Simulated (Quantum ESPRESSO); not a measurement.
# Atoms in CoTe₂

CoTe₂ (space group Pnnm, No. 58), with a = 5.206 Å, b = 6.160 Å and c = 3.843 Å. This is the relaxed structure, by PBEsol with D3(BJ) dispersion in Quantum ESPRESSO.

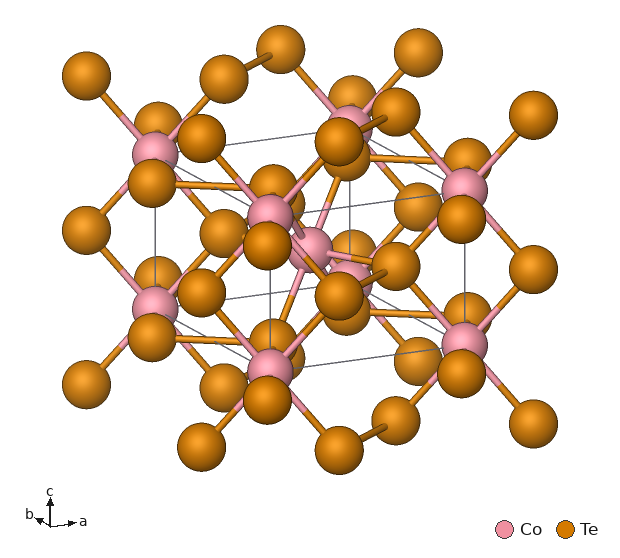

Thin lines mark the conventional cell. Atoms beyond the cell are drawn where they complete the neighbours of those inside.

**How many Te atoms surround each Co, and how are they arranged?** Six Te, at the corners of an octahedron, 2.52–2.54 Å away.

**And seen from Te: to which atoms is it bound?** To three Co and one Te.

Run time: 8.6 min on 4 MPI ranks of Intel Xeon 6975P-C (Granite Rapids), shared host (Quantum ESPRESSO's pw.x, cell relaxation, PBEsol+D3(BJ), spin-polarised, CoTe2, 6 atoms, k-mesh 4×4×6, cutoff 612.3 eV).

[This study's Quantum ESPRESSO runs used version 7.5.]
